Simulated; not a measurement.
# Atoms in Ti₃PbO₇

Ti₃PbO₇ (space group P2₁/m, No. 11), with a = 6.607 Å, b = 3.806 Å, c = 10.757 Å and β = 98.2°. The picture shows the structure after relaxing cell and atoms with r²SCAN.

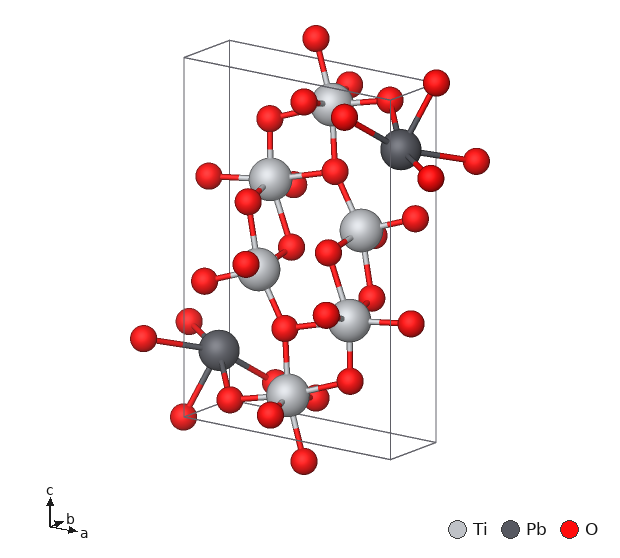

The frame is the conventional cell. Atoms beyond the cell are drawn where they complete the neighbours of those inside.

Of the 6 Ti atoms in the cell, 4 have six O neighbours, 1.81–2.10 Å away. The other 2 have five O neighbours, one at 1.76 Å and four at 1.92–2.03 Å, at the corners of a distorted square pyramid. Around each Pb lie five O, one at 2.34 Å and four at 2.48–2.58 Å. Taken together, the bonds run through the whole crystal in three dimensions.

The conventional cell holds 2 formula units in 267.7 Å³, which makes a density of 5.74 g/cm³. The run says nothing on whether this crystal structure is the stable one.

Cost of the run (cell relaxation, r2SCAN, Ti3PbO7, 22 atoms, k-mesh 4×7×3, cutoff 500 eV): 6.7 min of wall time on 4 threads of Arm Neoverse N1, shared host.
